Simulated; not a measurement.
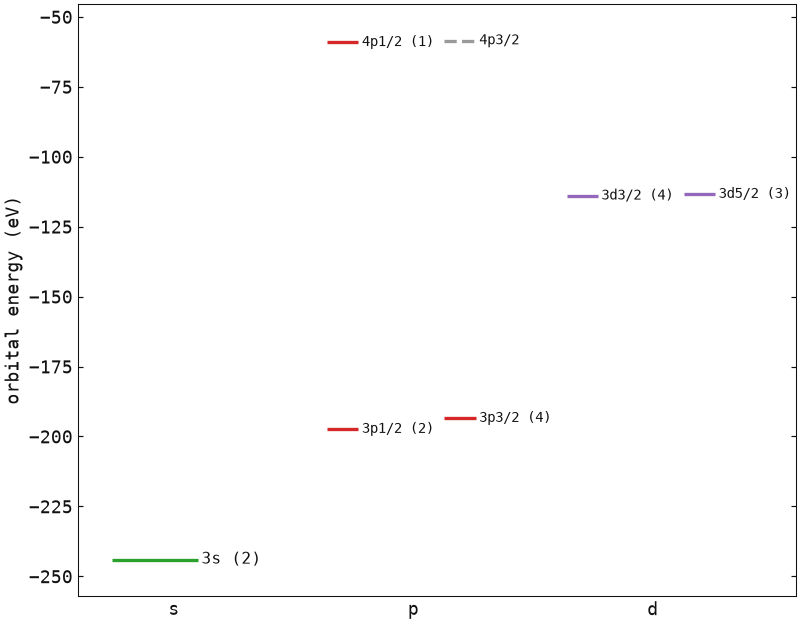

The outer levels are drawn (occupations in brackets, the lower j at the left of each column, empty levels dashed). The highest occupied level is 4p1/2 at −59.1 eV. From the top down the occupied levels run 4p1/2 (−59.1 eV), 3d5/2 (−113.4 eV), 3d3/2 (−114.0 eV), 3p3/2 (−193.5 eV), 3p1/2 (−197.4 eV), 3s (−244.0 eV). The lowest empty level drawn is 4p3/2 at −58.5 eV. Spin-orbit splittings: 4p 0.595 eV, 3d 0.585 eV, 3p 3.91 eV.

## Atomic calculation for Ga⁵⁺

System: the gallium ion Ga⁵⁺ in the configuration [Ar] 3d7 4p1 (3d3/2: 4, 3d5/2: 3, 4p1/2: 1).
Method: Dirac Kohn-Sham, relativistic LDA (MacDonald-Vosko exchange, VWN5 correlation), spin-unpolarised, spherical densities, finite nucleus (the in-house radial solver).

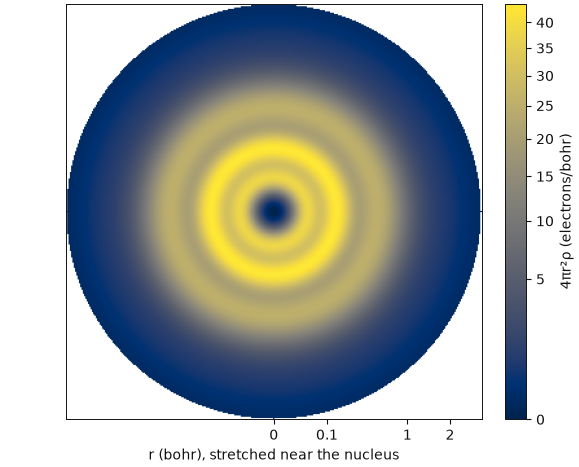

The radial density 4πr²ρ as a disc about the nucleus, with the radius drawn as r to the power 0.4. There are 3 maxima, at r = 0.0342, 0.153 and 0.528 bohr, parted by minima at 0.0720 and 0.343 bohr, inside which lie 2.1 and 10.9 electrons. The configuration has 4 principal shells, so not every shell has a maximum of its own.

These pictures come from the run below.

**The input**
```
Z 31
configuration [Ar] 3d4 3d3 4p1 4p0
relativity Dirac
functional lda_x_rel,vwn5
spin unpolarised
j_filling energy
nucleus finite rms 3.9973 fm
c 137.035999084
```

Energies in input and log are in hartree, lengths in bohr (the nuclear radius in fm).

**Output**
```
1s1/2   1   2.0000        -377.73059977
2s1/2   1   2.0000         -50.03231257
2p1/2   1   2.0000         -44.80935059
2p3/2   1   4.0000         -43.80076706
3s1/2   1   2.0000          -8.96695669
3p1/2   1   2.0000          -7.25356625
3p3/2   1   4.0000          -7.10969744
3d3/2   1   4.0000          -4.18829494
3d5/2   1   3.0000          -4.16678950
4p1/2   1   1.0000          -2.17131102
4p3/2   1   0.0000          -2.14944111
Etot -1929.8218441425079
Ekin 1964.408135966833
Encl -4564.71477162908
Eh 737.9945884086119
Exc -67.50979688887263
err 4.1937600831365407e-11
it 15
```

**Orbitals**

| orbital | occupation | energy (eV) | ⟨r⟩ (bohr) | outer maximum (bohr) |
| --- | --- | --- | --- | --- |
| 1s | 2 | −10278.6 | 0.04876 | 0.0319 |
| 2s | 2 | −1361.4 | 0.2182 | 0.183 |
| 2p1/2 | 2 | −1219.3 | 0.1886 | 0.145 |
| 2p3/2 | 4 | −1191.9 | 0.1921 | 0.148 |
| 3s | 2 | −244.003 | 0.6371 | 0.560 |
| 3p1/2 | 2 | −197.380 | 0.6469 | 0.553 |
| 3p3/2 | 4 | −193.465 | 0.6561 | 0.561 |
| 3d3/2 | 4 | −113.969 | 0.6815 | 0.505 |
| 3d5/2 | 3 | −113.384 | 0.6847 | 0.507 |
| 4p1/2 | 1 | −59.084 | 1.795 | 1.63 |
| 4p3/2 | 0 | −58.489 | 1.812 | 1.65 |

**Results in brief**

```
                       quantity                      value
                        outcome                  converged
                   total energy         −1929.8218 hartree
                 kinetic energy          1964.4081 hartree
        electron–nucleus energy         −4564.7148 hartree
                 Hartree energy         737.994588 hartree
    exchange–correlation energy         −67.509797 hartree
radius at density 0.001 e/bohr³                  2.95 bohr
                 SCF iterations                         15
                       hardware  1 CPU thread, shared host
```

Time and hardware: the run behind this took 0.06 s (wall time) on one thread (processor not recorded).
